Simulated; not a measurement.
**C₁₃H₁₁IO₃S (charge −1): single-point calculation**

- system: C₁₃H₁₁IO₃S (dibenziodolium mesylate), charge −1, multiplicity 2
- method: UKS PBE0-D4/def2-TZVP

The geometry comes from this level: PBE-D4/def2-SVP.

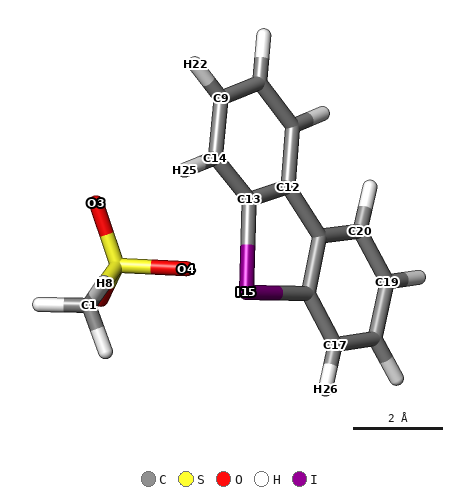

Figure 1. The structure as given in the input (stick view, seen at a tilt; atoms are numbered from 1 in the order of the input). Bond lengths as drawn: C–C 1.39 to 1.47 Å, C–H 1.10 to 1.11 Å, C–I 2.14 to 2.16 Å, C–S 1.81 Å and O–S 1.49 to 1.58 Å.

### Input file
```yaml
crystal:
  periodic: [false, false, false]
  atoms:
    - {symbol: C, position_ang: [-5.173321, 0.735361, -1.316392]}
    - {symbol: S, position_ang: [-3.385955, 0.615935, -1.545592]}
    - {symbol: O, position_ang: [-2.980610, 1.763264, -2.400075]}
    - {symbol: O, position_ang: [-2.865568, 0.823221, -0.069285]}
    - {symbol: O, position_ang: [-3.078106, -0.758612, -2.018462]}
    - {symbol: H, position_ang: [-5.634405, 0.627397, -2.315382]}
    - {symbol: H, position_ang: [-5.496000, -0.080730, -0.645044]}
    - {symbol: H, position_ang: [-5.403911, 1.725603, -0.883801]}
    - {symbol: C, position_ang: [0.930129, 2.650258, -1.392218]}
    - {symbol: C, position_ang: [2.271707, 2.342425, -1.108122]}
    - {symbol: C, position_ang: [2.597742, 1.214715, -0.347331]}
    - {symbol: C, position_ang: [1.585240, 0.366239, 0.154531]}
    - {symbol: C, position_ang: [0.256422, 0.731688, -0.151352]}
    - {symbol: C, position_ang: [-0.110378, 1.838431, -0.908465]}
    - {symbol: I, position_ang: [-1.170693, -0.638337, 0.667601]}
    - {symbol: C, position_ang: [0.657303, -1.569669, 1.333967]}
    - {symbol: C, position_ang: [0.727205, -2.749055, 2.080975]}
    - {symbol: C, position_ang: [1.990349, -3.235312, 2.454818]}
    - {symbol: C, position_ang: [3.153529, -2.538482, 2.080029]}
    - {symbol: C, position_ang: [3.068352, -1.358736, 1.331997]}
    - {symbol: C, position_ang: [1.808940, -0.851688, 0.943833]}
    - {symbol: H, position_ang: [0.675497, 3.529127, -2.002981]}
    - {symbol: H, position_ang: [3.075521, 2.987879, -1.492481]}
    - {symbol: H, position_ang: [3.651553, 0.978139, -0.138861]}
    - {symbol: H, position_ang: [-1.162123, 2.059172, -1.148695]}
    - {symbol: H, position_ang: [-0.183496, -3.294418, 2.373746]}
    - {symbol: H, position_ang: [2.066637, -4.163243, 3.041389]}
    - {symbol: H, position_ang: [4.140661, -2.923906, 2.375716]}
    - {symbol: H, position_ang: [3.987770, -0.826646, 1.045937]}
basis:
  gaussian: {orbitals: def2-TZVP, fitting: {mean_field: def2-universal-jkfit}}
total_charge: -1
magnetization: {spin_polarized: true, initial_magnetization: 1}
hamiltonian: {xc: pbe0, dispersion: d4}
scf: {omitted_lower_state_checks: [starts]}
output: {orbitals: {seedname: orbitals}}
```

Run on 2 CPU threads and a GPU, shared host.

Launch command:
```bash
dft run in.yaml --threads 2 --pin off --events-out ev --progress --plain --max-ram 20480MiB --backend cuda --devices 0, --max-vram 18GiB
```

### What the program printed
```
Functional definition: PBE0
  name "PBE0"
  cite "Adamo & Barone, J. Chem. Phys. 110, 6158 (1999) doi:10.1063/1.478522"
  cite "Perdew, Burke & Ernzerhof, Phys. Rev. Lett. 77, 3865 (1996) doi:10.1103/PhysRevLett.77.3865"
  parent pbe
  parameter a = 0.25
  parameter kappa = 0.804
  parameter beta = 0.06672455060314922
  exchange = (1 - a)*pbe_x(kappa = kappa, mu = beta*pi^2/3) + a*exact_x
  correlation = pbe_c(beta = beta)
these checks for a lower state are left out or cut short: starts
1750 factors; integrals over basis functions are off by at most 8.8e-1 eV
mean field evaluation 1: about -38682.9816 eV, gradient 8.7e1 eV
mean field evaluation 2: about -38543.7822 eV, gradient 1.8e2 eV
mean field evaluation 4: about -38712.0246 eV, gradient 3.5e1 eV
mean field evaluation 8: about -38718.1264 eV, gradient 8.7e-1 eV
mean field evaluation 16: about -38718.1246 eV, gradient 1.2e-2 eV
mean field evaluation 32: about -38718.1252 eV, gradient 6.2e-3 eV
mean field -38718.12519219 eV, -1422.8648567252 hartree, gradient 5.1e-6 eV, S^2 0.757300; 0 other end points of the search recorded, 0 dependent functions left out
reference -38718.12524728 eV, -1422.8648587498 hartree; 78, 77 occupied and 571, 572 virtual orbitals, 1750 factors
Total energy: -38719.25432747 eV, -1422.9063516814 hartree
Checks for a lower state left out: starts
```

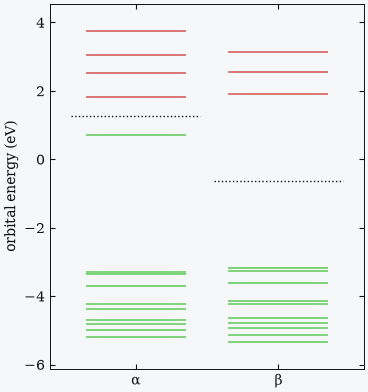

Figure 2. Orbital energies near the frontier for α and β spins; the dotted line parts filled from empty levels, and levels within 0.02 eV of each other stand side by side. α: highest filled 0.70 eV, lowest empty 1.83 eV, 1.13 eV apart; β: highest filled −3.19 eV, lowest empty 1.90 eV, 5.09 eV apart.

### Results in brief

- outcome: converged
- total energy: −38719.2543 eV
- mean-field energy: −38718.1252 eV
- dispersion energy: −1.1291 eV
- ⟨S²⟩: 0.757
- SCF solution under orbital rotations: stable
- HOMO (either spin): 0.70 eV
- LUMO (either spin): 1.83 eV
- wall time: 38 s (CPU time 41 s)
- peak memory: 1.3 GiB

### Remarks

The highest filled orbital lies above zero: either the extra electron isn't bound at this level, or the self-interaction error of the functional lifts the level.

Hardware: one NVIDIA H100 GPU, with 2 threads of AMD EPYC 7R13. The machine and GPU were shared with other jobs. The program was a development build.
